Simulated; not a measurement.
# Si3N4 (P6_3/m): Mg_i (void), q = +1

Aim: the structure, spin and electronic states of Mg_i (void) in Si3N4 (P6_3/m) with charge +1. The model is a cell of 126 host atoms with 1 Mg put in.

Main program and level: unnamed code; plane-wave PAW DFT, PBEsol; relaxation and single points of a defect supercell at fixed charge in a uniform background.

## (1) The structure

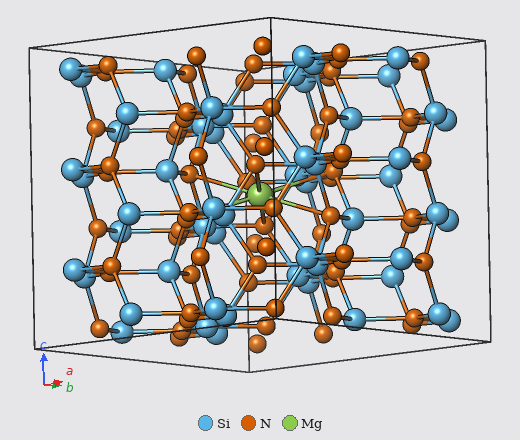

Start, viewed slightly off an axis; silicon blue, nitrogen orange, magnesium green. Bonds to atoms that aren't drawn are left out.

The cell holds 127 atoms: 54 Si, 72 N and 1 Mg. Cell: a = 13.206 Å, b = 13.206 Å, c = 8.731 Å, α = 90.0°, β = 90.0°, γ = 120.0°. It derives from Si3N4 (space group P6_3/m). Nearest the centre at fractional (0.000, 1.000, 0.667): Mg127 at 0.00 Å, N117 at 2.52 Å, N121 at 2.52 Å, N112 at 2.52 Å, N76 at 2.52 Å, N69 at 2.52 Å, N84 at 2.52 Å, Si102 at 2.79 Å. The cell carries charge +1.

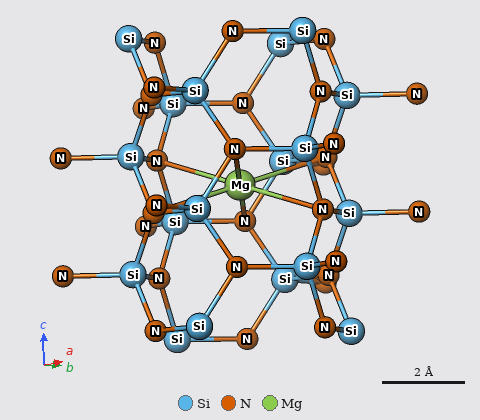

The atoms within 5 Å of the centre.

The host's dielectric constants go in as inputs: (4.29, 4.29, 4.37) for the electrons alone, (8.29, 8.29, 8.25) with the ions, from a response run on this crystal (DFPT, PBEsol) at that run's own cell.

The cell's shortest repeat is 8.7 Å.

Spin is on, and the cell's moment is fixed at 1 μB.

## (2) Relaxing the atoms, PBEsol

Random displacements of about 0.05 Å break the site symmetry at the start, so that the relaxation can reach a distorted minimum if there is one. Forces are taken at one point at (¼, ¼, ¼). The cell holds 1 electron fewer than the neutral one, with a uniform background that keeps it neutral on the whole. The electron count is odd, so at least one spin is unpaired; this run locks the moment at 1 μB.

qp1_M1.relax/input.yaml reads:

```yaml
crystal:
  lattice:
    - [11.43668588, 6.60297367, 0.0]
    - [-11.43668588, 6.60297367, 0.0]
    - [0.0, 0.0, 8.73076733]
  atoms:
    - { symbol: Si, position: [0.01950046, 0.80655545, 0.25] }
    - { symbol: Si, position: [0.3528338, 0.47322211, 0.25] }
    - { symbol: Si, position: [0.68616713, 0.13988878, 0.25] }
    - { symbol: Si, position: [0.21294502, 0.01950046, 0.08333333] }
    - { symbol: Si, position: [0.54627835, 0.68616713, 0.08333333] }
    - { symbol: Si, position: [0.87961168, 0.3528338, 0.08333333] }
    - { symbol: Si, position: [0.13988878, 0.45372165, 0.08333333] }
    - { symbol: Si, position: [0.47322211, 0.12038832, 0.08333333] }
    - { symbol: Si, position: [0.80655545, 0.78705498, 0.08333333] }
    - { symbol: Si, position: [0.19344455, 0.21294502, 0.25] }
    - { symbol: Si, position: [0.52677789, 0.87961168, 0.25] }
    - { symbol: Si, position: [0.86011122, 0.54627835, 0.25] }
    - { symbol: Si, position: [0.12038832, 0.6471662, 0.25] }
    - { symbol: Si, position: [0.45372165, 0.31383287, 0.25] }
    - { symbol: Si, position: [0.78705498, 0.98049954, 0.25] }
    - { symbol: Si, position: [0.31383287, 0.86011122, 0.08333333] }
    - { symbol: Si, position: [0.6471662, 0.52677789, 0.08333333] }
    - { symbol: Si, position: [0.98049954, 0.19344455, 0.08333333] }
    - { symbol: "N", position: [0.0, 0.66666667, 0.25] }
    - { symbol: "N", position: [0.33333333, 0.33333333, 0.25] }
    - { symbol: "N", position: [0.66666667, 0.0, 0.25] }
    - { symbol: "N", position: [0.0, 0.33333333, 0.08333333] }
    - { symbol: "N", position: [0.33333333, 0.0, 0.08333333] }
    - { symbol: "N", position: [0.66666667, 0.66666667, 0.08333333] }
    - { symbol: "N", position: [0.21345843, 0.45653274, 0.25] }
    - { symbol: "N", position: [0.54679176, 0.12319941, 0.25] }
    - { symbol: "N", position: [0.8801251, 0.78986608, 0.25] }
    - { symbol: "N", position: [0.09025902, 0.8801251, 0.08333333] }
    - { symbol: "N", position: [0.42359235, 0.54679176, 0.08333333] }
    - { symbol: "N", position: [0.75692569, 0.21345843, 0.08333333] }
    - { symbol: "N", position: [0.12319941, 0.57640765, 0.08333333] }
    - { symbol: "N", position: [0.45653274, 0.24307431, 0.08333333] }
    - { symbol: "N", position: [0.78986608, 0.90974098, 0.08333333] }
    - { symbol: "N", position: [0.21013392, 0.09025902, 0.25] }
    - { symbol: "N", position: [0.54346726, 0.75692569, 0.25] }
    - { symbol: "N", position: [0.87680059, 0.42359235, 0.25] }
    - { symbol: "N", position: [0.1198749, 0.21013392, 0.08333333] }
    - { symbol: "N", position: [0.45320824, 0.87680059, 0.08333333] }
    - { symbol: "N", position: [0.78654157, 0.54346726, 0.08333333] }
    - { symbol: "N", position: [0.24307431, 0.78654157, 0.25] }
    - { symbol: "N", position: [0.57640765, 0.45320824, 0.25] }
    - { symbol: "N", position: [0.90974098, 0.1198749, 0.25] }
    - { symbol: Si, position: [0.01950046, 0.80655545, 0.58333333] }
    - { symbol: Si, position: [0.3528338, 0.47322211, 0.58333333] }
    - { symbol: Si, position: [0.68616713, 0.13988878, 0.58333333] }
    - { symbol: Si, position: [0.21294502, 0.01950046, 0.41666667] }
    - { symbol: Si, position: [0.54627835, 0.68616713, 0.41666667] }
    - { symbol: Si, position: [0.87961168, 0.3528338, 0.41666667] }
    - { symbol: Si, position: [0.13988878, 0.45372165, 0.41666667] }
    - { symbol: Si, position: [0.47322211, 0.12038832, 0.41666667] }
    - { symbol: Si, position: [0.80655545, 0.78705498, 0.41666667] }
    - { symbol: Si, position: [0.19344455, 0.21294502, 0.58333333] }
    - { symbol: Si, position: [0.52677789, 0.87961168, 0.58333333] }
    - { symbol: Si, position: [0.86011122, 0.54627835, 0.58333333] }
    - { symbol: Si, position: [0.12038832, 0.6471662, 0.58333333] }
    - { symbol: Si, position: [0.45372165, 0.31383287, 0.58333333] }
    - { symbol: Si, position: [0.78705498, 0.98049954, 0.58333333] }
    - { symbol: Si, position: [0.31383287, 0.86011122, 0.41666667] }
    - { symbol: Si, position: [0.6471662, 0.52677789, 0.41666667] }
    - { symbol: Si, position: [0.98049954, 0.19344455, 0.41666667] }
    - { symbol: "N", position: [0.0, 0.66666667, 0.58333333] }
    - { symbol: "N", position: [0.33333333, 0.33333333, 0.58333333] }
    - { symbol: "N", position: [0.66666667, 0.0, 0.58333333] }
    - { symbol: "N", position: [0.0, 0.33333333, 0.41666667] }
    - { symbol: "N", position: [0.33333333, 0.0, 0.41666667] }
    - { symbol: "N", position: [0.66666667, 0.66666667, 0.41666667] }
    - { symbol: "N", position: [0.21345843, 0.45653274, 0.58333333] }
    - { symbol: "N", position: [0.54679176, 0.12319941, 0.58333333] }
    - { symbol: "N", position: [0.8801251, 0.78986608, 0.58333333] }
    - { symbol: "N", position: [0.09025902, 0.8801251, 0.41666667] }
    - { symbol: "N", position: [0.42359235, 0.54679176, 0.41666667] }
    - { symbol: "N", position: [0.75692569, 0.21345843, 0.41666667] }
    - { symbol: "N", position: [0.12319941, 0.57640765, 0.41666667] }
    - { symbol: "N", position: [0.45653274, 0.24307431, 0.41666667] }
    - { symbol: "N", position: [0.78986608, 0.90974098, 0.41666667] }
    - { symbol: "N", position: [0.21013392, 0.09025902, 0.58333333] }
    - { symbol: "N", position: [0.54346726, 0.75692569, 0.58333333] }
    - { symbol: "N", position: [0.87680059, 0.42359235, 0.58333333] }
    - { symbol: "N", position: [0.1198749, 0.21013392, 0.41666667] }
    - { symbol: "N", position: [0.45320824, 0.87680059, 0.41666667] }
    - { symbol: "N", position: [0.78654157, 0.54346726, 0.41666667] }
    - { symbol: "N", position: [0.24307431, 0.78654157, 0.58333333] }
    - { symbol: "N", position: [0.57640765, 0.45320824, 0.58333333] }
    - { symbol: "N", position: [0.90974098, 0.1198749, 0.58333333] }
    - { symbol: Si, position: [0.01950046, 0.80655545, 0.91666667] }
    - { symbol: Si, position: [0.3528338, 0.47322211, 0.91666667] }
    - { symbol: Si, position: [0.68616713, 0.13988878, 0.91666667] }
    - { symbol: Si, position: [0.21294502, 0.01950046, 0.75] }
    - { symbol: Si, position: [0.54627835, 0.68616713, 0.75] }
    - { symbol: Si, position: [0.87961168, 0.3528338, 0.75] }
    - { symbol: Si, position: [0.13988878, 0.45372165, 0.75] }
    - { symbol: Si, position: [0.47322211, 0.12038832, 0.75] }
    - { symbol: Si, position: [0.80655545, 0.78705498, 0.75] }
    - { symbol: Si, position: [0.19344455, 0.21294502, 0.91666667] }
    - { symbol: Si, position: [0.52677789, 0.87961168, 0.91666667] }
    - { symbol: Si, position: [0.86011122, 0.54627835, 0.91666667] }
    - { symbol: Si, position: [0.12038832, 0.6471662, 0.91666667] }
    - { symbol: Si, position: [0.45372165, 0.31383287, 0.91666667] }
    - { symbol: Si, position: [0.78705498, 0.98049954, 0.91666667] }
    - { symbol: Si, position: [0.31383287, 0.86011122, 0.75] }
    - { symbol: Si, position: [0.6471662, 0.52677789, 0.75] }
    - { symbol: Si, position: [0.98049954, 0.19344455, 0.75] }
    - { symbol: "N", position: [0.0, 0.66666667, 0.91666667] }
    - { symbol: "N", position: [0.33333333, 0.33333333, 0.91666667] }
    - { symbol: "N", position: [0.66666667, 0.0, 0.91666667] }
    - { symbol: "N", position: [0.0, 0.33333333, 0.75] }
    - { symbol: "N", position: [0.33333333, 0.0, 0.75] }
    - { symbol: "N", position: [0.66666667, 0.66666667, 0.75] }
    - { symbol: "N", position: [0.21345843, 0.45653274, 0.91666667] }
    - { symbol: "N", position: [0.54679176, 0.12319941, 0.91666667] }
    - { symbol: "N", position: [0.8801251, 0.78986608, 0.91666667] }
    - { symbol: "N", position: [0.09025902, 0.8801251, 0.75] }
    - { symbol: "N", position: [0.42359235, 0.54679176, 0.75] }
    - { symbol: "N", position: [0.75692569, 0.21345843, 0.75] }
    - { symbol: "N", position: [0.12319941, 0.57640765, 0.75] }
    - { symbol: "N", position: [0.45653274, 0.24307431, 0.75] }
    - { symbol: "N", position: [0.78986608, 0.90974098, 0.75] }
    - { symbol: "N", position: [0.21013392, 0.09025902, 0.91666667] }
    - { symbol: "N", position: [0.54346726, 0.75692569, 0.91666667] }
    - { symbol: "N", position: [0.87680059, 0.42359235, 0.91666667] }
    - { symbol: "N", position: [0.1198749, 0.21013392, 0.75] }
    - { symbol: "N", position: [0.45320824, 0.87680059, 0.75] }
    - { symbol: "N", position: [0.78654157, 0.54346726, 0.75] }
    - { symbol: "N", position: [0.24307431, 0.78654157, 0.91666667] }
    - { symbol: "N", position: [0.57640765, 0.45320824, 0.91666667] }
    - { symbol: "N", position: [0.90974098, 0.1198749, 0.91666667] }
    - { symbol: Mg, position: [0.0, 1.0, 0.666667] }
  host:
    repeats: [1, 1, 3]
    atoms:
      - { symbol: Si, position: [0.01950046, 0.80655545, 0.75] }
      - { symbol: Si, position: [0.3528338, 0.47322211, 0.75] }
      # ... 40 more atoms of the perfect host
total_charge: 1
basis:
  ecutwfc: 420
  xc_grid: 2
hamiltonian:
  xc: pbesol
  pseudopotentials: { kind: paw, paw: { folder: soft_1 }, xc_functional: pbe }
kpoints:
  mp_grid: { grid: [1, 1, 1], shift: [0.25, 0.25, 0.25] }
magnetization:
  spin_polarized: true
  initial_magnetization: 1
  spin_locking: { lock_magnetization: hard }
scf:
  occupations: { method: fixed }
  max_iter: 80
output:
  forces: true
  charged_corrections:
    epsilon: [4.29, 4.29, 4.37]
    static_epsilon: [8.29, 8.29, 8.25]
    defect_position: [0.0, 1.0, 0.666667]
relax:
  f_tol: 0.02
  max_steps: 80
  random_displacement: { amplitude: 0.05, seed: 656 }
checkpoint:
  write: "../qp1_M1.relax.run"
  compress: false
  write_wavefunctions: true
  write_every: 100000
```

Run with:

```bash
dft run input.yaml --threads 4 --pin off --max-ram 15073MiB --backend cpu --events-out ev --progress --plain --runs-dir out
```

Numbers of over 12 decimals in the logs are rounded to 6 here.

The program printed:

```text
[... repeated set-up lines and file paths are left out, and long positions are rounded to six places ...]
Engine: dft, aarch64-unknown-linux-gnu
Pseudopotentials: kind: paw
Pseudopotential: Si, paw, valence charge 4, recommended cutoff 420 eV (normal), soft_1/Si.paw
Pseudopotential: N, paw, valence charge 5, recommended cutoff 420 eV (normal), soft_1/N.paw
Pseudopotential: Mg, paw, valence charge 10, recommended cutoff 420 eV (normal), soft_1/Mg.paw
Functional definition: PBEsol
  exchange = pbesol_x
  correlation = pbesol_c
Crystal: 127 atoms, lattice volume = 1318.628 Å³
Basis set: ecut = 420 eV, 25805 PW (Γ), exchange–correlation on 180×180×120 points (8 copies of the dense FFT grid, shifted against one another)
Bands: 420, of which v1, the nominal top of the filled ones, is band 293 counted from 1 (292 counted from 0)
Symmetry: 1 space group operations
k-points: 1
Non-local potential: Si, projectors of the file, l = 0: 2, l = 1: 2, l = 2: 1
Non-local potential: N, projectors of the file, l = 0: 2, l = 1: 2, l = 2: 1
Non-local potential: Mg, projectors of the file, l = 0: 3, l = 1: 2, l = 2: 1
PAW form: soft (Blöchl's): semilocal exchange-correlation on the pseudo side does not see the compensation charge
PAW frozen core: Si, regenerated for the run's functional, and the local potential with it (the file was generated under x = pbe(κ = 0.804, μ = 0.219515), c = pbe(β = 0.066725))
PAW frozen core: N, regenerated for the run's functional, and the local potential with it (the file was generated under x = pbe(κ = 0.804, μ = 0.219515), c = pbe(β = 0.066725))
PAW frozen core: Mg, regenerated for the run's functional, and the local potential with it (the file was generated under x = pbe(κ = 0.804, μ = 0.219515), c = pbe(β = 0.066725))
PAW one-centre angular grid: Si, 110 points (default); XC on 64 Gauss nodes
PAW one-centre angular grid: N, 110 points (default); XC on 64 Gauss nodes
PAW one-centre angular grid: Mg, 110 points (default); XC on 64 Gauss nodes
Initial density: superposition of atomic densities (chi_scale 0.1, normalization cell, long waves kept (reshape's long-wave potential 0.44 eV rms))
Starting moments: Σ|m| = 1 μB on 127 of 127 sites
Initial wavefunctions: pseudopotential atomic-orbital guess
Functional: x = pbesol(κ = 0.804, μ = 0.123457), c = pbesol(β = 0.046)
SCF iter   1: F=—  HF=-62976.620311 eV  |F-HF|=—  |Δ(HF+E_count)|=         —  Δρ=7.43e-2 (↑7.42e-2 ↓7.43e-2)  dr2=3.07e2  dr2_m=6.25e-2  M=1.000 μB ∫|m|=1.026 μB  β_m=0.30  ethr=3.10e-3  ⟨swp⟩=7.0  Hψ=3336  notcnv=0  defer=240
preconditioner: auto → Resta (q_TF=auto, 2.383 Å⁻¹)  ε∞=3.6  [insulator: Δε(μ)=1.753 eV  Ē_g=15.312 eV  n_scr=282 (ndim 8)  ℏωp=24.6 eV  f_vac=0.008  ε∞_Penn≈3.6]
spin=Collinear: Resta preconditioning applied to the charge; magnetization (m = ρ↑ − ρ↓) channel mixes plain (no charge-response kernel on spin).
SCF iter   2: F=—  HF=-62902.342878 eV  |F-HF|=—  |Δ(HF+E_count)|=    7.43e1  Δρ=3.81e-2 (↑3.80e-2 ↓3.81e-2)  dr2=7.91e1  dr2_m=2.83e-2  M=1.000 μB ∫|m|=1.020 μB  β_m=0.44  ethr=3.10e-3  ⟨swp⟩=3.0  Hψ=1456  notcnv=0  defer=248
SCF iter   3: F=—  HF=-62879.813044 eV  |F-HF|=—  |Δ(HF+E_count)|=    2.25e1  Δρ=1.39e-2 (↑1.39e-2 ↓1.39e-2)  dr2=5.64e0  dr2_m=2.90e-3  M=1.000 μB ∫|m|=1.052 μB  β_m=0.69  ethr=3.10e-3  ⟨swp⟩=4.0  Hψ=1661  notcnv=0  defer=245
SCF iter   4: F=—  HF=-62878.909918 eV  |F-HF|=—  |Δ(HF+E_count)|=   9.03e-1  Δρ=2.00e-3 (↑2.00e-3 ↓1.96e-3)  dr2=1.49e-1  dr2_m=2.32e-4  M=1.000 μB ∫|m|=1.048 μB  β_m=0.77  ethr=9.64e-4  ⟨swp⟩=4.0  Hψ=1332  notcnv=0  defer=251
SCF iter   5: F=—  HF=-62878.927537 eV  |F-HF|=—  |Δ(HF+E_count)|=   1.76e-2  Δρ=6.32e-4 (↑6.17e-4 ↓6.32e-4)  dr2=2.33e-2  dr2_m=1.68e-5  M=1.000 μB ∫|m|=1.042 μB  β_m=0.80  ethr=2.54e-5  ⟨swp⟩=3.5  Hψ=1244  notcnv=0  defer=251
[...]
Magnetization: 1.0000 μB (293.0000 up, 292.0000 down)
Absolute magnetization: 1.0403 μB (∫|ρ↑−ρ↓|, with the PAW one-centre terms)
Spin contamination: 0.0021 ħ² per cell (⟨S²⟩ above its minimum at these occupations)
Per-site moments (μB) at R_I (Å): [(0.000278654, 0.713791), (4.790891232864702e-5, 0.715391), (0.000190576, 0.715286), [... 124 left out ...]
Free energy (F): -62883.843459 eV
Harris-Foulkes:  -62883.843459 eV  (|F-HF|=6.11e-10)
Internal energy: -62883.843459 eV  (E = F + TS)
E sigma→0 (E₀):  -62883.843459 eV
Fermi energy:    11.764717 (↑ 11.764717, ↓ 8.031006) eV
--- Per-component energies (eV) ---
  E_band       = 241.452621
  E_kinetic    = 12012.299797
  E_local      = -19646.436362  (includes V_loc(G=0)·N_el)
  E_nonlocal   = 3866.450798
  E_hartree    = 6903.876086
  E_xc         = -7393.633878
  E_vxc        = -8157.415641  (∫ρ·V_xc dr)
  E_paw        = -36084.785529  (= ΣΔE_a)
  E_vpaw       = -1641.262537  (= ΣTr[D̂ρ^β])
  E_aug_tail   = 0.064349  (compensation charges beyond the density's cutoff)
  E_ewald      = -22545.464976
  E_core_change = 3.786255  (= ΣΔE_core)
  E_smearing   = -0.000000  (= −TS)
  E_closure    = 0.000000  (closes the sum)
  E_deformation_potential = 16.462186  (in the stress; not in F)
  Σ components = -62883.843459   (vs F -62883.843459, Δ=0.00e0)
--- Forces (eV/Å), atoms counted from 1 ---
  atom   1  Si     0.00096382     0.00149679     0.00031940
  atom   2  Si     0.00017198     0.00064000    -0.00009733
  [... 66 atoms left out ...]
  atom  69  N      0.00436681     0.00292454     0.00388982
  [... 6 atoms left out ...]
  atom  76  N     -0.00035323    -0.00328760     0.00052105
  [... 7 atoms left out ...]
  atom  84  N      0.00685918     0.00103823     0.00502572
  [... 3 atoms left out ...]
  atom  88  Si    -0.00147486     0.00073000     0.00026373
  [... 4 atoms left out ...]
  atom  93  Si    -0.00021293     0.00154998    -0.00186566
  [... 8 atoms left out ...]
  atom 102  Si    -0.00028058     0.00025133    -0.00035230
  [... 9 atoms left out ...]
  atom 112  N     -0.00549707    -0.00171361    -0.00497472
  [... 4 atoms left out ...]
  atom 117  N      0.00027488     0.00371325    -0.00357865
  [... 3 atoms left out ...]
  atom 121  N     -0.00335536    -0.00170744    -0.00021794
  [... 5 atoms left out ...]
  atom 127  Mg    -0.00064224    -0.00021102     0.00099420
  max |Σ_I F_I| component: 4.85e-5 eV/Å
--- Charged-cell corrections in eV (Makov–Payne, q = +1.000 e, ε = [8.290, 8.290, 8.250]) ---
  F (periodic)     = -62883.843459  (uncorrected; the corrections below are reported, never added to it)
  E_corr1          = +0.218289  (monopole, q²α_M/2ε̄L, of the cell on which ε is isotropic)
  F Makov-Payne    = -62883.625170  (F + E_corr1; no measured alignment; for a localised charge, not one spread in a band: unchecked)
  no potential alignment in this run, which stands beside a crystal: run the host's input off dft write-host-input, and read the two finished runs by dft place-levels (neither reads a slab, a wire or a sheet, whose cell leaves a vacuum)
--- Band table (eV) ---
  k-point 0 ↑: bands = ["-65.8547", "-32.8194", "-32.8192", "-32.8070", [... 412 left out ...] "17.2709", "17.3038", "17.3247", "17.3322"]
  k-point 0 ↓: bands = ["-65.7634", "-32.7198", "-32.7195", "-32.6907", [... 412 left out ...] "17.2850", "17.3122", "17.3343", "17.3390"]
--- Relaxed structure (5 steps of the walk, 5 accepted, 0 SCFs on fresh bases) ---
  F+E_penalty+E_count = -62883.84345940 eV   max|allowed force component| = 6.859e-3 eV/Å
  atoms:
    - { symbol: Si, position: [0.019558, 0.806282, 0.250165] }
    - { symbol: Si, position: [0.352611, 0.473089, 0.250469] }
    [... 66 atoms left out ...]
    - { symbol: N, position: [0.881392, 0.790225, 0.585665] }
    [... 6 atoms left out ...]
    - { symbol: N, position: [0.209193, 0.090709, 0.585672] }
    [... 7 atoms left out ...]
    - { symbol: N, position: [0.908712, 0.118097, 0.585660] }
    [... 3 atoms left out ...]
    - { symbol: Si, position: [0.218326, 0.020952, 0.752218] }
    [... 4 atoms left out ...]
    - { symbol: Si, position: [0.802525, 0.781143, 0.752222] }
    [... 8 atoms left out ...]
    - { symbol: Si, position: [0.978481, 0.196942, 0.752218] }
    [... 9 atoms left out ...]
    - { symbol: N, position: [0.090772, 0.881304, 0.748965] }
    [... 4 atoms left out ...]
    - { symbol: N, position: [0.790357, 0.908651, 0.748996] }
    [... 3 atoms left out ...]
    - { symbol: N, position: [0.118140, 0.209082, 0.748954] }
    [... 5 atoms left out ...]
    - { symbol: Mg, position: [-0.000166, 0.999670, 0.666618] }
[key lines of the parts left out:]
SCF converged after 8 iterations
```

Run time: 5.9 min. Hardware: 4 threads of Arm Neoverse V1, shared host; peak memory 5.6 GiB.

Step by step:

| step | energy less that of the first step (eV) | largest force component (eV/Å) |
| --- | --- | --- |
| 1 | 0.0000 | 3.0547 |
| 2 | -3.2584 | 1.6589 |
| 3 | -4.9009 | 0.0679 |
| 4 | -4.9042 | 0.0247 |
| 5 | -4.9050 | 0.0069 |

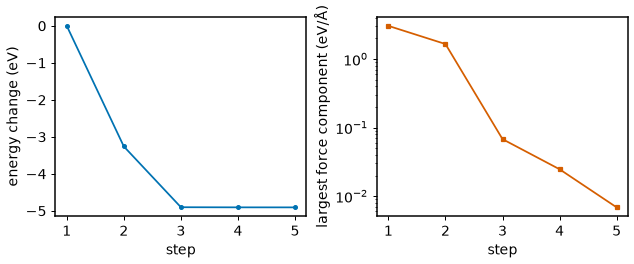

Energy and largest force along the relaxation.

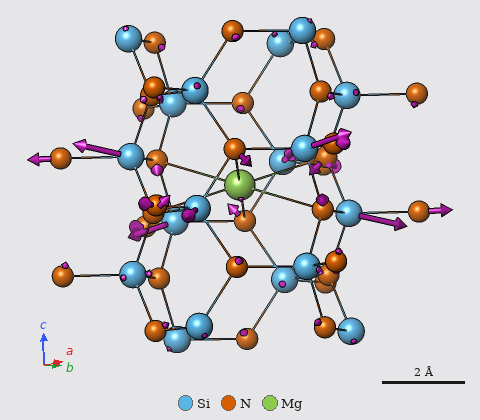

Displacements in the relaxation from the typed sites near the centre, exaggerated, the mean shift taken out; the longest in the cell stands for 0.07 Å.

The atoms that moved most (Å, from the sites as typed, ahead of the random displacement, the mean shift of all atoms taken out):

| atom | dx | dy | dz | length |
| --- | --- | --- | --- | --- |
| Si43 | 0.065 | -0.014 | -0.014 | 0.067 |
| Si52 | -0.020 | 0.063 | -0.014 | 0.067 |
| Si57 | -0.044 | -0.049 | -0.013 | 0.067 |
| Si102 | -0.064 | 0.013 | 0.014 | 0.067 |
| Si88 | 0.044 | 0.049 | 0.014 | 0.067 |
| Si93 | 0.020 | -0.062 | 0.014 | 0.067 |
| N61 | 0.027 | -0.018 | 0.001 | 0.033 |
| N63 | -0.029 | -0.014 | 0.001 | 0.033 |

The largest force component ends at 0.0069 eV/Å, within the tolerance of 0.02 eV/Å. The energy fell by 4.91 eV, counted from the randomly displaced start.

Neighbours of Mg127 at the end:

| atom | distance (Å) |
| --- | --- |
| N76 | 2.503 |
| N69 | 2.504 |
| N84 | 2.505 |
| N112 | 2.506 |
| N121 | 2.507 |
| N117 | 2.508 |
| Si43 | 2.853 |
| Si52 | 2.853 |
| Si57 | 2.854 |
| Si88 | 2.855 |
| Si93 | 2.856 |
| Si102 | 2.856 |

(Part 1 of 2 ends here.)

[Logs are printed without paths, hosts, clocks, repeated set-up lines and the standing remarks that a program may print on its own settings, such as how far it seeks lower states.]

[Hosts, paths, dates, database ids (printed as entryN), source tags and the programs' standing remarks are cut or masked in the printed files.]

[A defect's name tells the site on which it was built; relaxed atoms can leave that site.]

[For some hosts the program warned that the k-mesh of the response run may be too coarse for force constants and the static dielectric constant; such warnings are not shown here.]
